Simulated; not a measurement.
# What CsYbCl3 (Pm-3m) distorts into, part 2 of 3

Which phase does CsYbCl3 (Pm-3m) fall into along its unstable mode, and how much energy does it gain?

DFT PBEsol+U, scalar-relativistic, plane waves, PAW.

So far, highest frequency on the path or at a solved wavevector (cm⁻¹): step 2 (the dispersion) 276. Also lowest frequency on the path (cm⁻¹): step 2 -30.1.

## Step 5: Energy along the mode, all amplitudes (two of the runs are shown above)

An imaginary frequency means negative curvature, so the energy should fall and then rise again as anharmonic terms take over.

Numbers from this step:

| Quantity | Value |
| --- | --- |
| depth at the lowest point sampled | 1.018 meV/atom |
| largest atomic shift at that point | 0.32 Å |

Energy from the parent against largest atomic shift:

```
largest atomic shift (Å)  energy from the parent (meV/atom)
                   0.000                                  0
                   0.040                             -0.037
                   0.080                             -0.144
                   0.140                             -0.407
                   0.220                             -0.824
                   0.320                              -1.02
                   0.450                              0.644
                   0.600                               8.62
```

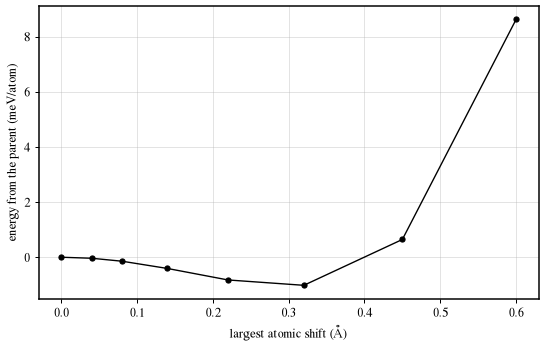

Energy from the parent against largest atomic shift.

Displacement at unit largest shift by atom:

```
atom   x (Å)   y (Å)   z (Å)   size
 Cs1   0.000   0.000   0.000  0.000
 Cs2   0.000   0.000   0.000  0.000
 Yb3   0.000   0.000   0.000  0.000
 Yb4   0.000   0.000   0.000  0.000
 Cl5   0.707  -0.707   0.000  1.000
 Cl6  -0.707   0.707   0.000  1.000
 Cl7   0.000   0.000   0.707  0.707
 Cl8   0.000   0.000  -0.707  0.707
 Cl9   0.000   0.000  -0.707  0.707
Cl10   0.000   0.000   0.707  0.707
```

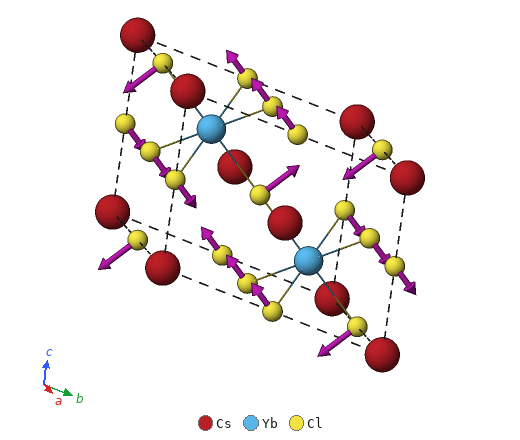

Displacement at unit largest shift as arrows, the longest 1.000 Å. Some periodic images of atoms are drawn too.

The lowest of the steps tried is at 0.32 Å, 1.02 meV/atom below the parent; the bottom of the well need not coincide with a step.

## Step 6: Relaxing from the distorted cell

Starting from the lowest point found, all atoms and the cell are let go, so that strain and other modes of the same symmetry can join in.

input.yaml reads:

```yaml
crystal:
  lattice:
    - [5.3753260302, 5.3753260302, 0.0]
    - [5.3753260302, 0.0, 5.3753260302]
    - [5.3753260302, 0.0, -5.3753260302]
  atoms:
    - { symbol: Cs, position: [0.0, 0.5, 0.5] }
    - { symbol: Cs, position: [0.0, 0.0, 1.0] }
    - { symbol: Yb, position: [0.5, 0.25, 0.75] }
    - { symbol: Yb, position: [0.5, 0.75, 0.25] }
    - { symbol: Cl, position: [0.4579050333, 0.5420949667, 0.5420949667] }
    - { symbol: Cl, position: [0.5420949667, -0.0420949667, -0.0420949667] }
    - { symbol: Cl, position: [0.0, 0.0210474833, 0.4789525167] }
    - { symbol: Cl, position: [0.0, 0.4789525167, 0.0210474833] }
    - { symbol: Cl, position: [0.5, 0.4789525167, 0.0210474833] }
    - { symbol: Cl, position: [0.5, 0.0210474833, 0.4789525167] }
kpoints:
  mp_grid: { grid: [4, 4, 4] }
hamiltonian:
  xc: pbesol
  hubbard: { sites: [{ species: Yb, l: f, u_eff: 6.0 }] }
scf:
  occupations: { method: fixed }
output:
  forces: true
  stress: true
  eigenvalues: true
relax:
  adjacent_minimum: "off"
  f_tol: 0.002
  max_steps: 120
  cell: { stress_tol: 0.03 }
```

Command:

```sh
> dft run input.yaml --threads 8 --pin off --max-ram 14336MiB --backend cpu --events-out ev --progress --plain --runs-dir out
```

Numbers of over 12 decimals in the logs are rounded to 6 here.

Log:

```text
[...]
Crystal: 10 atoms, lattice volume = 310.631 Å³
Basis set: ecut = 420 eV, 5985 PW (Γ), exchange–correlation on 108×108×108 points (8 copies of the dense FFT grid, shifted against one another)
Bands: 65, of which v1, the nominal top of the filled ones, is band 54 counted from 1 (53 counted from 0)
Symmetry: 8 space group operations
[...]
k-points: 18 of 64
[...]
SCF iter   1: F=—  HF=-44914.089879 eV  |F-HF|=—  |Δ(HF+E_count)|=         —  Δρ=4.07e-2  dr2=7.07e0  ethr=3.10e-3  ⟨swp⟩=7.7  Hψ=3948  notcnv=0  defer=111
[...]
SCF iter   9: F=-44911.286432 eV  HF=-44911.286432 eV  |F-HF|=6.23e-8  |Δ(HF+E_count)|=   1.04e-6  Δρ=4.26e-6  dr2=6.64e-8  ethr=9.26e-11  ⟨swp⟩=18.6  Hψ=10298  notcnv=0
SCF 1 converged in 9 iterations: F = -44911.286432 eV  dr2 = 6.64e-8
[...]
relax step   1: F+E_penalty+E_count = -44911.28643177 eV  Δ(F+E_penalty+E_count) = +0.000e0 eV  max|allowed force component| = 2.014e-2 eV/Å  Δτ_max = 0.0000 Å  P = -0.104 GPa  Ω = 310.631 Å³  (9 SCF iters, dr2 threshold 1.00e-7 eV, accepted)
Crystal: 10 atoms, lattice volume = 309.778 Å³
Basis set: ecut = 420 eV, 6013 PW (Γ), exchange–correlation on 108×108×108 points (8 copies of the dense FFT grid, shifted against one another)
[...]
iter 1 solved again at ethr=4.22e-7 eV; its pass at ethr=3.10e-3 eV (dr2=4.56e-4 eV) is discarded
[...]
SCF iter   6: F=-44911.288599 eV  HF=-44911.288599 eV  |F-HF|=2.65e-8  |Δ(HF+E_count)|=   1.51e-7  Δρ=3.06e-6  dr2=4.76e-8  ethr=1.66e-10  ⟨swp⟩=15.2  Hψ=8475  notcnv=0
SCF 2 converged in 6 iterations: F = -44911.288599 eV  dr2 = 4.76e-8
relax step   2: F+E_penalty+E_count = -44911.28859888 eV  Δ(F+E_penalty+E_count) = -2.167e-3 eV  max|allowed force component| = 1.129e-2 eV/Å  Δτ_max = 0.0058 Å  P = -0.033 GPa  Ω = 309.778 Å³  energy of the carried Pulay correction = +1.115e-4 eV  (6 SCF iters, dr2 threshold 1.80e-7 eV, accepted)
Crystal: 10 atoms, lattice volume = 309.365 Å³
Basis set: ecut = 420 eV, 6041 PW (Γ), exchange–correlation on 108×108×108 points (8 copies of the dense FFT grid, shifted against one another)
[...]
SCF iter   7: F=-44911.289233 eV  HF=-44911.289233 eV  |F-HF|=2.50e-9  |Δ(HF+E_count)|=   3.93e-8  Δρ=5.93e-7  dr2=2.01e-9  ethr=1.91e-11  ⟨swp⟩=15.6  Hψ=8417  notcnv=0
SCF 3 converged in 7 iterations: F = -44911.289233 eV  dr2 = 2.01e-9
relax step   3: F+E_penalty+E_count = -44911.28923315 eV  Δ(F+E_penalty+E_count) = -6.343e-4 eV  max|allowed force component| = 3.079e-3 eV/Å  Δτ_max = 0.0095 Å  P = +0.000 GPa  Ω = 309.365 Å³  energy of the carried Pulay correction = +1.655e-4 eV  (7 SCF iters, dr2 threshold 2.07e-8 eV, accepted)
[...]
relax step   4: F+E_penalty+E_count = -44911.28933854 eV  Δ(F+E_penalty+E_count) = -1.054e-4 eV  max|allowed force component| = 1.033e-3 eV/Å  Δτ_max = 0.0129 Å  P = +0.007 GPa  Ω = 309.198 Å³  energy of the carried Pulay correction = +1.874e-4 eV  (8 SCF iters, dr2 threshold 5.92e-10 eV, accepted)
[...]
relax step   5: F+E_penalty+E_count = -44911.28929375 eV  Δ(F+E_penalty+E_count) = +4.479e-5 eV  max|allowed force component| = 3.319e-3 eV/Å  Δτ_max = 0.0041 Å  P = -0.006 GPa  Ω = 309.347 Å³  energy of the carried Pulay correction = +1.679e-4 eV  (8 SCF iters, rejected (line search))
[...]
relax step   6: F+E_penalty+E_count = -44911.28933014 eV  Δ(F+E_penalty+E_count) = +8.397e-6 eV  max|allowed force component| = 1.432e-4 eV/Å  Δτ_max = 0.0011 Å  P = -0.002 GPa  Ω = 309.293 Å³  energy of the carried Pulay correction = +1.749e-4 eV  (8 SCF iters, accepted)
[...]
SCF iter   1: F=—  HF=-44911.289304 eV  |F-HF|=—  |Δ(HF+E_count)|=         —  Δρ=6.33e-6  dr2=2.38e-8  ethr=5.66e-7  ⟨swp⟩=3.6  Hψ=7181  notcnv=0  defer=160
eigensolver tolerance schedule: the retry pair's looser diagonalisation over-reported the residual by 25740.96 of it (diagonalisation noise at an unbounded share of the residual, at the tolerance the schedule requests for it); recorded, not acted on — ethr = c·dr2/N_el stays at c = 1.0e-1
[...]
SCF iter   2: F=—  HF=-44911.289169 eV  |F-HF|=—  |Δ(HF+E_count)|=   1.35e-4  Δρ=4.93e-6  dr2=3.88e-8  ethr=2.20e-11  ⟨swp⟩=4.0  Hψ=3684  notcnv=0  defer=156
[...]
SCF iter   6: F=-44911.289169 eV  HF=-44911.289169 eV  |F-HF|=1.46e-11  |Δ(HF+E_count)|=   2.98e-9  Δρ=3.33e-8  dr2=1.10e-12  ethr=1.00e-12  ⟨swp⟩=19.8  Hψ=9155  notcnv=0
SCF 7 converged in 6 iterations: F = -44911.289169 eV  dr2 = 1.10e-12
relax step   7: F+E_penalty+E_count = -44911.28916944 eV  Δ(F+E_penalty+E_count) = +1.607e-4 eV  max|allowed force component| = 1.426e-4 eV/Å  Δτ_max = 0.0000 Å  P = -0.002 GPa  Ω = 309.293 Å³  stress off target by 2.45e-3 GPa  SCF on the basis re-selected at this cell (its energy is not comparable with the rows above)  (6 SCF iters)
basis re-selected at this cell: Δ(F+E_penalty+E_count) = +1.607e-4 eV, ΔP = -0.000 GPa vs the last step (what re-selecting the basis moved, of the pressure what is left beyond the Pulay correction that the steps carried, after the strain that the cell walked since its last selection, with what the two solves' SCF thresholds leave and, on support functions, any second-order correction that the steps lacked; it is no m [...]
SCF converged after 6 iterations
Free energy (F): -44911.289169 eV
[...]
Internal energy: -44911.289169 eV  (E = F + TS)
E sigma→0 (E₀):  -44911.289169 eV
Fermi energy:    5.231411 eV
[...]
--- Forces (eV/Å), atoms counted from 1 ---
  atom   1  Cs     0.00014256    -0.00014256     0.00000000
  atom   2  Cs    -0.00014256     0.00014256     0.00000000
  atom   3  Yb     0.00000000     0.00000000    -0.00000000
  atom   4  Yb     0.00000000     0.00000000     0.00000000
  atom   5  Cl    -0.00005584     0.00005584     0.00000000
  atom   6  Cl     0.00005584    -0.00005584     0.00000000
  atom   7  Cl    -0.00000000     0.00000000     0.00004409
  atom   8  Cl     0.00000000     0.00000000    -0.00004409
  atom   9  Cl     0.00000000    -0.00000000    -0.00004409
  atom  10  Cl    -0.00000000     0.00000000     0.00004409
  max |Σ_I F_I| component: 2.17e-19 eV/Å
--- Stress (GPa, compression-positive) ---
       -0.002135      -0.000320      -0.000000
       -0.000320      -0.002135       0.000000
       -0.000000       0.000000      -0.002258
  P = ⅓ Tr σ = -0.0022 GPa (-0.022 kbar)
--- Band table (eV; the first three rows and the last of 18) ---
  k-point 0: bands = [... 50 lower, 5.0785, 5.2209, 5.2268, 5.2314, 8.3567, 8.8526, 8.9004, 8.9109, ... 7 higher]
  k-point 1: bands = [... 50 lower, 5.0655, 5.1486, 5.1773, 5.1819, 8.9407, 9.1989, 9.2338, 9.2733, ... 7 higher]
  k-point 2: bands = [... 50 lower, 5.0846, 5.0870, 5.0906, 5.0919, 9.7773, 9.7796, 9.8672, 9.8908, ... 7 higher]
  k-point 17: bands = [... 50 lower, 5.1100, 5.1100, 5.1246, 5.1246, 9.7711, 9.7711, 10.3032, 10.3032, ... 7 higher]
Occupation matrices written to <dir>
--- Relaxed structure (6 steps of the walk, 5 accepted, 1 SCFs on fresh bases) ---
  F+E_penalty+E_count = -44911.28916944 eV   max|allowed force component| = 1.426e-4 eV/Å   (the final SCF, on the basis selected at the relaxed cell)
  cell:  # Å, volume = 309.2933 Å³
    - [5.349991, 5.349991, 0.0]
    - [5.37529071436, -0.025299, 5.352372]
    - [5.37529071436, -0.025299, -5.352372]
  atoms:
    - { symbol: Cs, position: [0.00245639, 0.497544, 0.497544] }
    - { symbol: Cs, position: [-0.00245639, 0.00245639, 1.002456] }
    - { symbol: Yb, position: [0.500000, 0.250000, 0.750000] }
    - { symbol: Yb, position: [0.500000, 0.750000, 0.250000] }
    - { symbol: Cl, position: [0.456770, 0.543230, 0.543230] }
    - { symbol: Cl, position: [0.543230, -0.043230, -0.043230] }
    - { symbol: Cl, position: [0.0, 0.022457, 0.477543] }
    - { symbol: Cl, position: [0.0, 0.477543, 0.022457] }
    - { symbol: Cl, position: [0.500000, 0.477543, 0.022457] }
    - { symbol: Cl, position: [0.500000, 0.022457, 0.477543] }
```

The job ended after 20 s (8 threads of Intel Xeon Platinum 8559C (Emerald Rapids), shared host; peak memory 1.6 GiB).

Relaxation path:

```
step  energy less that of the first step (eV)  largest force component (eV/Å)  pressure (GPa)  volume (Å³)
   1                                   0.0000                          0.0201           -0.10       310.63
   2                                  -0.0022                          0.0113           -0.03       309.78
   3                                  -0.0028                          0.0031            0.00       309.36
   4                                  -0.0029                          0.0010            0.01       309.20
   5                                  -0.0029                          0.0033           -0.01       309.35
   6                                  -0.0029                          0.0001            0.00       309.29
  7*                                  -0.0027                          0.0001            0.00       309.29
```

Relaxation steps marked * repeat the geometry before them on a plane-wave basis chosen anew for their cell, so energy and pressure can jump there. Relaxation step 5 was tried and not accepted.

The run keeps the 8 symmetry operations that it works with, so distortions that break them were not tested.

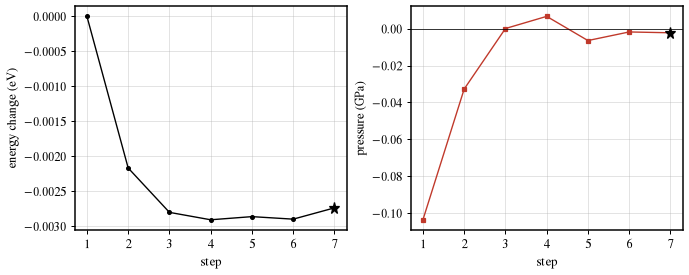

Energy and pressure along the relaxation. Stars mark steps on a basis chosen anew.

```
conventional cell, symmetrised  before   after  change
                         a (Å)   7.602   7.566  -0.5 %
                         b (Å)  10.751  10.705  -0.4 %
                         c (Å)   7.602   7.638  +0.5 %
              volume (Å³/atom)   31.06   30.93  -0.4 %
```

The atoms that moved most (Å, as changes of fractional coordinates times the final cell):

```
atom      dx      dy      dz  length
 Cs1  -0.013   0.013   0.000   0.019
 Cs2   0.013  -0.013   0.000   0.019
 Cl8   0.000   0.000  -0.015   0.015
 Cl7   0.000   0.000   0.015   0.015
Cl10   0.000   0.000   0.015   0.015
 Cl9   0.000   0.000  -0.015   0.015
 Cl5   0.006  -0.006   0.000   0.009
 Cl6  -0.006   0.006   0.000   0.009
```

Numbers from this step:

```yaml
pressure: -0.002176 GPa
gap_on_the_k_mesh: 3.125 eV
volume_per_atom: 30.93 Å³
```

The distorted start has space group Imma; the relaxation ends in Imma.

## Step 7: The new phase in its own primitive cell

The relaxed structure is symmetrised, reduced to its primitive cell and relaxed tightly, as its phonons need.

input.yaml reads:

```yaml
crystal:
  lattice:
    - [-3.7830151225, 5.3523715582, 3.8187939074]
    - [3.7830151225, -5.3523715582, 3.8187939074]
    - [3.7830151225, 5.3523715582, -3.8187939074]
  atoms:
    - { symbol: Cs, position: [0.2475436085, 0.9975436085, 0.25] }
    - { symbol: Cs, position: [0.7524563915, 0.0024563915, 0.75] }
    - { symbol: Yb, position: [0.0, 0.5, 0.5] }
    - { symbol: Yb, position: [0.5, 0.5, 0.0] }
    - { symbol: Cl, position: [0.2932296473, 0.5432296473, 0.75] }
    - { symbol: Cl, position: [0.7067703527, 0.4567703527, 0.25] }
    - { symbol: Cl, position: [0.7724573315, 0.5, 0.7724573315] }
    - { symbol: Cl, position: [0.2275426685, 0.5, 0.2275426685] }
    - { symbol: Cl, position: [0.2275426685, 0.0, 0.7275426685] }
    - { symbol: Cl, position: [0.7724573315, 0.0, 0.2724573315] }
kpoints:
  mp_grid: { grid: [4, 4, 4] }
hamiltonian:
  xc: pbesol
  hubbard: { sites: [{ species: Yb, l: f, u_eff: 6.0 }] }
scf:
  occupations: { method: fixed }
output:
  forces: true
  stress: true
  eigenvalues: true
relax:
  adjacent_minimum: "off"
  f_tol: 0.001
  max_steps: 60
  cell: { stress_tol: 0.01 }
```

Log:

```text
[...]
Crystal: 10 atoms, lattice volume = 309.293 Å³
Basis set: ecut = 420 eV, 6041 PW (Γ), exchange–correlation on 108×108×108 points (8 copies of the dense FFT grid, shifted against one another)
Bands: 65, of which v1, the nominal top of the filled ones, is band 54 counted from 1 (53 counted from 0)
Symmetry: 8 space group operations
[...]
k-points: 18 of 64
[...]
- { symbol: Yb, position: [0.0, 0.5, 0.5] }
    - { symbol: Yb, position: [0.500000, 0.500000, 0.0] }
    - { symbol: Cl, position: [0.2932296473, 0.5432296473, 0.75] }
    - { symbol: Cl, position: [0.706770, 0.456770, 0.250000] }
    - { symbol: Cl, position: [0.772457, 0.500000, 0.772457] }
    - { symbol: Cl, position: [0.227543, 0.5, 0.2275426685] }
    - { symbol: Cl, position: [0.227543, 0.0, 0.727543] }
    - { symbol: Cl, position: [0.772457, 1.1102230246251565e-16, 0.272457] }
[key lines of the parts left out:]
SCF converged after 8 iterations
Free energy (F): -44911.289169 eV
Fermi energy:    5.231410 eV
P = ⅓ Tr σ = -0.0022 GPa (-0.022 kbar)
```

Wall time 6.9 s (8 threads); peak memory 1.6 GiB; 48 s of CPU time.

Little changed from the start: no atom moved by 0.005 Å and no cell edge by 0.1 %.

This step gave:

```yaml
direct_gap_on_mesh: 3.125 eV
```

The largest force component left is 0.20 meV/Å and the pressure is -0.002 GPa, within the tolerances set. The cell now holds 30.93 Å³/atom.

[end of part 2 of 3]

[Logs are printed without paths, hosts, clocks, repeated set-up lines and the standing remarks that a program may print on its own settings, such as how far it seeks lower states.]

[Hosts, paths, dates, database ids (printed as entryN), source tags and the programs' standing remarks are cut or masked in the printed files.]
